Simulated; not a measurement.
# Phonon transport in TePb (Fm-3m)

Aim: the lattice thermal conductivity of TePb against temperature, and which phonons carry it.

Experimental results on record:
- thermal conductivity 2.4 W/m/K near room temperature (given in “Ultralow thermal conductivity from transverse acoustic phonon suppression in distorted crystalline \alpha-MgAgSb”, 2020, arxiv:2001.07070)
- thermal conductivity 2.4 W/m/K near room temperature (given in “Ultralow thermal conductivity from transverse acoustic phonon suppression in distorted crystalline α-MgAgSb”, 2020, pmc:7029039)

Main program and level: unnamed code; DFT r2SCAN, scalar-relativistic, plane waves, PAW; PAW set soft_1.

## (1) Set-up

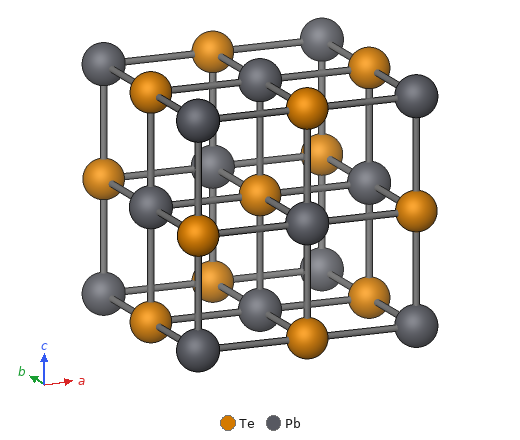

Start, viewed slightly off an axis; tellurium orange, lead dark grey. This picture shows the conventional cell, with its axes. Some periodic images of atoms are drawn too.

## (2) A first coarse run

Before spending time, one coarse run tells the gap and the pressure of the starting cell.

input.yaml

```yaml
crystal:
  lattice:
    - [0.0, 3.231, 3.231]
    - [3.231, 0.0, 3.231]
    - [3.231, 3.231, 0.0]
  atoms:
    - { symbol: Te, position: [0.5, 0.5, 0.5] }
    - { symbol: Pb, position: [0.0, 0.0, 0.0] }
kpoints:
  mp_grid: { grid: [6, 6, 6] }
hamiltonian:
  xc: r2scan
  pseudopotentials: { kind: paw, paw: { folder: soft_1 } }
scf:
  occupations: { method: gaussian, width: 0.1 }
  lower_state_search: "off"
output:
  forces: true
  stress: true
  eigenvalues: true
```

Started as:

```console
dft run input.yaml --threads 18 --pin off --max-ram 92160MiB --backend cuda --events-out ev --progress --plain --runs-dir out --max-vram 78GiB
```

Numbers of over 12 decimals in the logs are rounded to 6 here.

Output:

```text
Engine: dft, aarch64-unknown-linux-gnu
Pseudopotentials: kind: paw
Pseudopotential: Te, paw, valence charge 16, recommended cutoff 500 eV (meta_gga), soft_1/Te.paw
Pseudopotential: Pb, paw, valence charge 14, recommended cutoff 500 eV (meta_gga), soft_1/Pb.paw
Functional definition: r2SCAN
  parameter k0 = 0.174
  parameter k1 = 0.065
  parameter a1 = 4.9479
  exchange = r2scan_x(k0 = k0, k1 = k1, a1 = a1)
  correlation = r2scan_c
device memory: the entry about to start is reckoned to put 1.3 GiB on a device that reports 146.3 GiB free (of which the cap on the GPU budget leaves the run 78.0 GiB)
GPU FFT provider: cuFFT
GPU libraries: cuBLAS 13.8.1, cuFFT 12.4.0, cuSOLVER 12.3.2
GPU matrix products: emulated (plane waves: as basis.precision tells), large ones in fixed point in workspaces of 1.00 GiB
Crystal: 2 atoms, lattice volume = 67.459 Å³
Basis set: ecut = 500 eV, 1687 PW (Γ), exchange–correlation on 144×144×144 points (64 copies of the dense FFT grid, shifted against one another)
Bands: 19, of which v1, the nominal top of the filled ones, is band 15 counted from 1 (14 counted from 0)
Symmetry: 48 space group operations
Space group: Fm-3m (ITA 225), of the structure as read, at distance tolerance 4.1e-5 Å
k-points: 16 of 216
Non-local potential: Te, projectors of the file, l = 0: 2, l = 1: 2, l = 2: 2, l = 3: 1
Non-local potential: Pb, projectors of the file, l = 0: 2, l = 1: 2, l = 2: 2, l = 3: 1
PAW form: soft (Blöchl's): semilocal exchange-correlation on the pseudo side does not see the compensation charge
PAW frozen core: Te, regenerated for the run's functional (the file was generated under x = pbe(κ = 0.804, μ = 0.219515), c = pbe(β = 0.066725))
PAW frozen core: Pb, regenerated for the run's functional (the file was generated under x = pbe(κ = 0.804, μ = 0.219515), c = pbe(β = 0.066725))
PAW one-centre angular grid: Te, 590 points (default); XC on 160 Gauss nodes
PAW one-centre angular grid: Pb, 590 points (default); XC on 160 Gauss nodes
Initial density: superposition of atomic densities (chi_scale 0.1, normalization cell, long waves kept (reshape's long-wave potential 0.00 eV rms))
Initial wavefunctions: pseudopotential atomic-orbital guess
GPU buffer pool allocated for 46656 grid points (all kernels)
GPU transforms: local potential and band sums: pruned to the plane-wave sphere, on 36×36×36
Functional: x = r2scan, c = r2scan; τ floored in thin density (d = 2e-4 eV/Å³)
SCF iter   1: F=-18918.309648 eV  HF=-18919.126839 eV  |F-HF|=8.17e-1  |Δ(HF+E_count)|=         —  Δρ=2.52e-2  dr2=1.18e0  dr2_τ=7.18e-3  ethr=3.10e-3  ⟨swp⟩=7.6  Hψ=1884  notcnv=0
preconditioner: auto → none  [insulator: Δε(μ)=1.209 eV  Ē_g=15.030 eV  σ=0.100 eV  W_gap=1.00  n_scr=14 (ndim 8)  ℏωp=20.2 eV  f_vac=0.000  D(μ)=0.00/eV (n_scr^D=0)  ε∞_Penn≈2.8]
SCF iter   2: F=-18918.787955 eV  HF=-18918.819447 eV  |F-HF|=3.15e-2  |Δ(HF+E_count)|=   3.07e-1  Δρ=8.19e-3  dr2=4.92e-2  dr2_τ=5.79e-3  ethr=3.10e-3  ⟨swp⟩=3.3  Hψ=711  notcnv=0
SCF iter   3: F=-18918.814657 eV  HF=-18918.812472 eV  |F-HF|=2.18e-3  |Δ(HF+E_count)|=   6.97e-3  Δρ=4.09e-3  dr2=8.67e-3  dr2_τ=2.04e-4  ethr=1.64e-4  ⟨swp⟩=3.6  Hψ=823  notcnv=0
SCF iter   4: F=-18918.815983 eV  HF=-18918.815822 eV  |F-HF|=1.60e-4  |Δ(HF+E_count)|=   3.35e-3  Δρ=7.92e-4  dr2=2.55e-4  dr2_τ=7.46e-6  ethr=2.89e-5  ⟨swp⟩=3.0  Hψ=646  notcnv=0
SCF iter   5: F=-18918.816042 eV  HF=-18918.816045 eV  |F-HF|=3.65e-6  |Δ(HF+E_count)|=   2.23e-4  Δρ=1.52e-4  dr2=1.21e-5  dr2_τ=2.58e-7  ethr=8.49e-7  ⟨swp⟩=2.0  Hψ=481  notcnv=0
SCF iter   6: F=-18918.816093 eV  HF=-18918.816093 eV  |F-HF|=9.09e-9  |Δ(HF+E_count)|=   4.79e-5  Δρ=2.62e-5  dr2=3.30e-7  dr2_τ=8.71e-9  ethr=4.04e-8  ⟨swp⟩=2.0  Hψ=468  notcnv=0
SCF iter   7: F=-18918.816093 eV  HF=-18918.816093 eV  |F-HF|=5.06e-10  |Δ(HF+E_count)|=   1.03e-7  Δρ=4.55e-6  dr2=9.64e-9  dr2_τ=6.30e-10  ethr=3.33e-10  ⟨swp⟩=8.2  Hψ=1761  notcnv=0
SCF 1 converged in 7 iterations: F = -18918.816093 eV  dr2 = 9.64e-9
  greatest PAW one-centre occupation: 0.997 electrons in one spin orbital (limit 2), on the Te atom at site 0 (counted from 0), in its partial waves of l = 2
SCF converged after 7 iterations
Free energy (F): -18918.816093 eV
Harris-Foulkes:  -18918.816093 eV  (|F-HF|=5.06e-10)
Internal energy: -18918.816093 eV  (E = F + TS)
E sigma→0 (E₀):  -18918.816093 eV
Fermi energy:    9.185556 eV
--- Per-component energies (eV) ---
  E_band       = -334.679702
  E_kinetic    = 463.837611
  E_local      = -2717.955735  (includes V_loc(G=0)·N_el)
  E_nonlocal   = 372.087165
  E_hartree    = 1237.448583
  E_xc         = -307.413888
  E_vxc        = -260.497474  (∫ρ·V_xc dr)
  E_paw        = -15115.150849  (= ΣΔE_a)
  E_vpaw       = -684.312764  (= ΣTr[D̂ρ^β])
  E_aug_tail   = 0.000009  (compensation charges beyond the density's cutoff)
  E_vtau       = 17.266865  (kinetic-family band-sum trace: ∫τ·v_τ [+ j·A + Jᵃ·Aᵃ] dr)
  E_ewald      = -2852.919164
  E_core_change = 1.250175  (= ΣΔE_core)
  E_smearing   = -0.000000  (= −TS)
  E_closure    = -0.000000  (closes the sum)
  Σ components = -18918.816093   (vs F -18918.816093, Δ=0.00e0)
--- Forces (eV/Å), atoms counted from 1 ---
  atom   1  Te    -0.00000000     0.00000000     0.00000000
  atom   2  Pb    -0.00000000     0.00000000     0.00000000
  max |Σ_I F_I| component: 1.75e-24 eV/Å
--- Stress (GPa, compression-positive) ---
        1.570987      -0.000000      -0.000000
       -0.000000       1.570987      -0.000000
       -0.000000      -0.000000       1.570987
  P = ⅓ Tr σ = 1.5710 GPa (15.710 kbar)
--- Band table (eV; the first three rows and the last of 16) ---
  k-point 0: bands = [... 11 lower, 3.0409, 7.1687, 7.1687, 7.1687, 13.0176, 13.0176, 13.0176, 14.8690]
  k-point 1: bands = [... 11 lower, 2.2206, 7.2466, 7.2466, 7.6415, 11.8472, 12.0329, 12.0329, 14.7157]
  k-point 2: bands = [... 11 lower, 0.7001, 7.4714, 7.4714, 8.3044, 10.3948, 10.6854, 10.6854, 15.7042]
  k-point 15: bands = [... 11 lower, 0.5948, 4.3185, 5.1512, 7.3209, 11.7020, 13.3147, 15.0690, 15.0920]
```

Elapsed: 1.2 s, on 1 × NVIDIA GB200 with 18 threads of Arm Neoverse V2, shared host; peak memory 1.1 GiB.

The column dr2 measures how far the density is from self-consistency, as an energy; F and HF (Harris–Foulkes) agree once it is small.

Numbers from this step:

```
pressure          : 1.571 GPa
gap on the k-mesh : 1.024 eV
volume per atom   : 33.73 Å³/atom
```

The start is under 1.6 GPa at this level and looks like an insulator or semiconductor on this mesh.

## (3) Finding the static equilibrium

The vibrations must be taken about the equilibrium of this functional, not about the starting cell, so the structure is relaxed.

input.yaml, the sections that differ from step 2:

```yaml
kpoints:
  mp_grid: { grid: [8, 8, 8] }
scf:
  occupations: { method: gaussian, width: 0.02 }
  lower_state_search: "off"
relax:
  adjacent_minimum: "off"
  f_tol: 0.005
  max_steps: 80
  cell: { stress_tol: 0.05 }
# crystal, hamiltonian, output: as in step 2
```

Output:

```text
[...]
Crystal: 2 atoms, lattice volume = 67.459 Å³
Basis set: ecut = 500 eV, 1687 PW (Γ), exchange–correlation on 144×144×144 points (64 copies of the dense FFT grid, shifted against one another)
Bands: 19, of which v1, the nominal top of the filled ones, is band 15 counted from 1 (14 counted from 0)
Symmetry: 48 space group operations
[...]
k-points: 29 of 512
[...]
SCF iter   1: F=-18918.308377 eV  HF=-18919.126334 eV  |F-HF|=8.18e-1  |Δ(HF+E_count)|=         —  Δρ=2.52e-2  dr2=1.18e0  dr2_τ=7.14e-3  ethr=3.10e-3  ⟨swp⟩=8.1  Hψ=3476  notcnv=0
[...]
SCF iter   2: F=-18918.787484 eV  HF=-18918.819825 eV  |F-HF|=3.23e-2  |Δ(HF+E_count)|=   3.07e-1  Δρ=8.26e-3  dr2=5.03e-2  dr2_τ=5.79e-3  ethr=3.10e-3  ⟨swp⟩=3.1  Hψ=1278  notcnv=0
[...]
SCF iter   7: F=-18918.816027 eV  HF=-18918.816027 eV  |F-HF|=2.44e-9  |Δ(HF+E_count)|=   2.01e-7  Δρ=4.02e-6  dr2=8.00e-9  dr2_τ=4.37e-10  ethr=3.33e-10  ⟨swp⟩=7.3  Hψ=3222  notcnv=0
SCF 1 converged in 7 iterations: F = -18918.816027 eV  dr2 = 8.00e-9
[...]
relax step   1: F+E_penalty+E_count = -18918.81602725 eV  Δ(F+E_penalty+E_count) = +0.000e0 eV  max|allowed force component| = 1.637e-25 eV/Å  Δτ_max = 0.0000 Å  P = +1.553 GPa  Ω = 67.459 Å³  (7 SCF iters, dr2 threshold 1.00e-7 eV, accepted)
[...]
Crystal: 2 atoms, lattice volume = 70.639 Å³
Basis set: ecut = 500 eV, 1807 PW (Γ), exchange–correlation on 144×144×144 points (64 copies of the dense FFT grid, shifted against one another)
[...]
iter 1 solved again at ethr=8.73e-6 eV; its pass at ethr=3.10e-3 eV (dr2=2.62e-3 eV) is discarded
[...]
SCF iter   2: F=-18918.824817 eV  HF=-18918.825745 eV  |F-HF|=9.28e-4  |Δ(HF+E_count)|=   4.86e-2  Δρ=8.50e-4  dr2=1.47e-3  dr2_τ=4.89e-5  ethr=8.64e-6  ⟨swp⟩=3.1  Hψ=1194  notcnv=0
[...]
SCF iter   7: F=-18918.825476 eV  HF=-18918.825477 eV  |F-HF|=5.99e-8  |Δ(HF+E_count)|=   1.01e-7  Δρ=1.08e-5  dr2=1.63e-7  dr2_τ=1.78e-9  ethr=6.67e-10  ⟨swp⟩=6.1  Hψ=2509  notcnv=0
SCF 2 converged in 7 iterations: F = -18918.825476 eV  dr2 = 1.63e-7
relax step   2: F+E_penalty+E_count = -18918.82547645 eV  Δ(F+E_penalty+E_count) = -9.449e-3 eV  max|allowed force component| = 2.240e-25 eV/Å  Δτ_max = 0.0000 Å  P = -0.492 GPa  Ω = 70.639 Å³  energy of the carried Pulay correction = -2.261e-4 eV  (7 SCF iters, dr2 threshold 2.00e-7 eV, accepted)
[...]
Crystal: 2 atoms, lattice volume = 69.847 Å³
[...]
SCF iter   6: F=-18918.826837 eV  HF=-18918.826837 eV  |F-HF|=1.85e-8  |Δ(HF+E_count)|=   3.45e-8  Δρ=5.31e-6  dr2=4.30e-8  dr2_τ=4.51e-10  ethr=6.67e-10  ⟨swp⟩=4.0  Hψ=1667  notcnv=0
SCF 3 converged in 6 iterations: F = -18918.826837 eV  dr2 = 4.30e-8
relax step   3: F+E_penalty+E_count = -18918.82683682 eV  Δ(F+E_penalty+E_count) = -1.360e-3 eV  max|allowed force component| = 5.601e-26 eV/Å  Δτ_max = 0.0000 Å  P = -0.030 GPa  Ω = 69.847 Å³  energy of the carried Pulay correction = -1.707e-4 eV  (6 SCF iters, dr2 threshold 2.00e-7 eV, accepted)
[...]
SCF iter   1: F=-18918.826939 eV  HF=-18918.826914 eV  |F-HF|=2.57e-5  |Δ(HF+E_count)|=         —  Δρ=6.34e-5  dr2=1.40e-7  dr2_τ=3.47e-7  ethr=1.09e-7  ⟨swp⟩=4.0  Hψ=5514  notcnv=0
[...]
SCF iter   2: F=-18918.827027 eV  HF=-18918.827022 eV  |F-HF|=4.91e-6  |Δ(HF+E_count)|=   1.09e-4  Δρ=3.15e-5  dr2=2.34e-8  dr2_τ=1.64e-7  ethr=4.66e-10  ⟨swp⟩=2.1  Hψ=875  notcnv=0
[...]
SCF iter   5: F=-18918.827027 eV  HF=-18918.827027 eV  |F-HF|=7.28e-12  |Δ(HF+E_count)|=   5.99e-9  Δρ=1.59e-7  dr2=5.09e-12  dr2_τ=1.98e-12  ethr=1.00e-12  ⟨swp⟩=7.6  Hψ=3321  notcnv=0
SCF 4 converged in 5 iterations: F = -18918.827027 eV  dr2 = 5.09e-12
relax step   4: F+E_penalty+E_count = -18918.82702740 eV  Δ(F+E_penalty+E_count) = -1.906e-4 eV  max|allowed force component| = 2.146e-28 eV/Å  Δτ_max = 0.0000 Å  P = -0.027 GPa  Ω = 69.847 Å³  stress off target by 2.69e-2 GPa  SCF on the basis re-selected at this cell (its energy is not comparable with the rows above)  (5 SCF iters)
basis re-selected at this cell: Δ(F+E_penalty+E_count) = -1.906e-4 eV, ΔP = +0.003 GPa vs the last step (what re-selecting the basis moved, of the pressure what is left beyond the Pulay correction that the steps carried, after the strain that the cell walked since its last selection, with what the two solves' SCF thresholds leave and, on support functions, any second-order correction that the steps lacked; it is no m [...]
SCF converged after 5 iterations
Free energy (F): -18918.827027 eV
[...]
Internal energy: -18918.827027 eV  (E = F + TS)
E sigma→0 (E₀):  -18918.827027 eV
Fermi energy:    8.654561 eV
[...]
--- Stress (GPa, compression-positive) ---
       -0.026945      -0.000000      -0.000000
       -0.000000      -0.026945       0.000000
       -0.000000       0.000000      -0.026945
  P = ⅓ Tr σ = -0.0269 GPa (-0.269 kbar)
--- Band table (eV; the first three rows and the last of 29) ---
  k-point 0: bands = [... 11 lower, 2.3898, 6.7540, 6.7540, 6.7540, 12.4220, 12.4220, 12.4220, 14.3947]
  k-point 1: bands = [... 11 lower, 1.9520, 6.7955, 6.7955, 7.0062, 11.6833, 11.8287, 11.8287, 14.2257]
  k-point 2: bands = [... 11 lower, 0.9710, 6.9213, 6.9213, 7.4774, 10.5248, 10.7959, 10.7959, 14.5300]
  k-point 28: bands = [... 11 lower, -0.0039, 4.4010, 4.4010, 7.7258, 10.0433, 13.6807, 13.6807, 15.2918]
--- Relaxed structure (3 steps of the walk, 3 accepted, 1 SCFs on fresh bases) ---
  F+E_penalty+E_count = -18918.82702740 eV   max|allowed force component| = 2.146e-28 eV/Å   (the final SCF, on the basis selected at the relaxed cell)
  cell:  # Å, volume = 69.8465 Å³
    - [0, 3.268674, 3.268674]
    - [3.268674, 0, 3.268674]
    - [3.268674, 3.268674, 0]
  atoms:
    - { symbol: Te, position: [0.500000, 0.500000, 0.500000] }
    - { symbol: Pb, position: [0, 0, 0] }
```

The job ended after 7.4 s (1 × NVIDIA GB200 with 18 threads; peak memory 1.1 GiB; 10 s of CPU time).

The steps of the relaxation:

| step | energy less that of the first step (eV) | largest force component (eV/Å) | pressure (GPa) | volume (Å³) |
| --- | --- | --- | --- | --- |
| 1 | 0.0000 | 0.0000 | 1.55 | 67.46 |
| 2 | -0.0094 | 0.0000 | -0.49 | 70.64 |
| 3 | -0.0108 | 0.0000 | -0.03 | 69.85 |
| 4* | -0.0110 | 0.0000 | -0.03 | 69.85 |

Relaxation steps marked * repeat the geometry before them on a plane-wave basis chosen anew for their cell, so energy and pressure can jump there.

The run keeps the 48 symmetry operations that it works with, so distortions that break them were not tested.

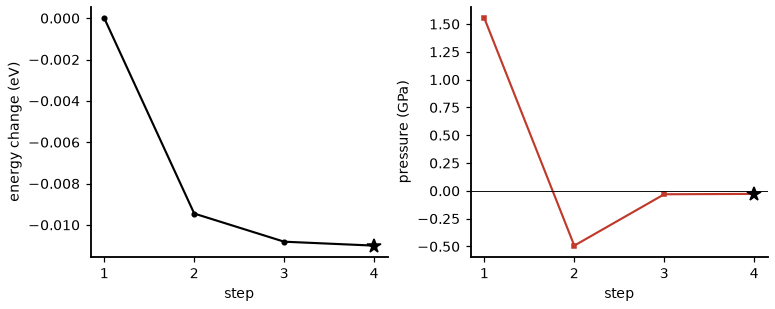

Energy and pressure along the relaxation. Stars mark steps on a basis chosen anew.

| conventional cell, symmetrised | before | after | change |
| --- | --- | --- | --- |
| a (Å) | 6.462 | 6.537 | +1.2 % |
| b (Å) | 6.462 | 6.537 | +1.2 % |
| c (Å) | 6.462 | 6.537 | +1.2 % |
| volume (Å³/atom) | 33.73 | 34.92 | +3.5 % |

Final coordinates:

```
Te Pb
1.0
     0.00000    3.26867    3.26867
     3.26867    0.00000    3.26867
     3.26867    3.26867    0.00000
Te Pb
1 1
Direct
  0.50000 0.50000 0.50000
  0.00000 0.00000 0.00000
```

This step gave:

```
pressure          : -0.02695 GPa
gap on the k-mesh : 1.099 eV
volume per atom   : 34.92 Å³/atom
```

The relaxation ends with a pressure of -0.03 GPa.

## (4) Relaxing to small residual forces and stress

The thresholds are tightened for a last relaxation ahead of the phonons, and where mesh or smearing change with them the cell follows.

input.yaml, the sections that differ from step 3:

```yaml
crystal:
  lattice:
    - [0.0, 3.2686741509, 3.2686741509]
    - [3.2686741509, 0.0, 3.2686741509]
    - [3.2686741509, 3.2686741509, 0.0]
  atoms:
    - { symbol: Te, position: [0.5, 0.5, 0.5] }
    - { symbol: Pb, position: [0.0, 0.0, 0.0] }
kpoints:
  mp_grid: { grid: [9, 9, 9] }
scf:
  occupations: { method: fixed }
  lower_state_search: "off"
relax:
  adjacent_minimum: "off"
  f_tol: 0.001
  max_steps: 60
  cell: { stress_tol: 0.01 }
# hamiltonian, output: as in step 3
```

Output:

```text
[...]
Crystal: 2 atoms, lattice volume = 69.847 Å³
Basis set: ecut = 500 eV, 1807 PW (Γ), exchange–correlation on 144×144×144 points (64 copies of the dense FFT grid, shifted against one another)
Bands: 19, of which v1, the nominal top of the filled ones, is band 15 counted from 1 (14 counted from 0)
Symmetry: 48 space group operations
[...]
k-point 34: bands = [... 11 lower, -0.0044, 4.4773, 4.5877, 7.6173, 10.1535, 13.4116, 13.7128, 14.9347]
--- Relaxed structure (2 steps of the walk, 2 accepted, 1 SCFs on fresh bases) ---
[...]
cell:  # Å, volume = 69.7739 Å³
    - [0, 3.267540, 3.267540]
    - [3.267540, 0, 3.267540]
    - [3.267540, 3.267540, 0]
  atoms:
    - { symbol: Te, position: [0.5, 0.5, 0.5] }
    - { symbol: Pb, position: [0, 0, 0] }
[key lines of the parts left out:]
SCF converged after 5 iterations
Free energy (F): -18918.827369 eV
Fermi energy:    8.069798 eV
P = ⅓ Tr σ = 0.0096 GPa (0.096 kbar)
```

It took 4.2 s on 1 × NVIDIA GB200 with 18 threads; peak memory 1.1 GiB; 7.9 s of CPU time.

Little changed from the start: no atom moved by 0.005 Å and no cell edge by 0.1 %.

Numbers from this step:

- pressure: 0.009590 GPa
- gap on the k-mesh: 1.239 eV
- volume per atom: 34.89 Å³/atom

The residual pressure is 0.0096 GPa, small enough for phonons.

## (5) A faulty attempt

This input was changed on purpose, to see how the program answers.

input.yaml

```yaml
crystal:
  lattice:
    - [0.0, 3.267539931, 3.267539931]
    - [3.267539931, 0.0, 3.267539931]
    - [3.267539931, 3.267539931, 0.0]
  atoms:
    - { symbol: Te, position: [0.5, 0.5, 0.5] }
    - { symbol: Pb, position: [0.0, 0.0, 0.0] }
kpoints:
  mp_grid: { grid: [8, 8, 8] }
hamiltonian:
  xc: r2scan
  pseudopotentials: { kind: paw, paw: { folder: soft_1 } }
scf:
  occupations: { method: fixed }
  lower_state_search: "off"
  max_iter: 80
output:
  eigenvalues: true
phonons:
  supercell: [2, 2, 2]
  dielectric: false
  third_order: { supercell: [2, 2, 2], pair_cutoff: 3.418 }
  lattice_thermal_conductivity:
    qmesh: [9, 10, 11]
    temperatures: [300]
    isotope_mass_variance:
      - { species: Pb, variance: 1.944e-05 }
      - { species: Te, variance: 0.0002839 }
```

Output:

```text
Error: invalid value for `phonons.lattice_thermal_conductivity.qmesh`: [9, 10, 11] is not mapped onto itself by every operation of the crystal's point group, which phonons.lattice_thermal_conductivity requires of this mesh (its Boltzmann solve uses the whole point group); the smallest at or above it that is: [11, 11, 11]
```

The job ended after 0.15 s (18 threads; peak memory 0.07 GiB).

The program refused the input before any cycle.

The program's message: “Error: invalid value for `phonons.lattice_thermal_conductivity.qmesh`: [9, 10, 11] is not mapped onto itself by every operation of the crystal's point group, which phonons.lattice_thermal_conductivity …”

The fault put into the input: a q mesh that breaks the point group.

(Continued in part 2 of 2.)

[Logs are printed without paths, hosts, clocks, repeated set-up lines and the standing remarks that a program may print on its own settings, such as how far it seeks lower states.]

[Hosts, paths, dates, database ids (printed as entryN), source tags and the programs' standing remarks are cut or masked in the printed files.]

[A step with changed settings may run another functional than the one named; its input shows which.]
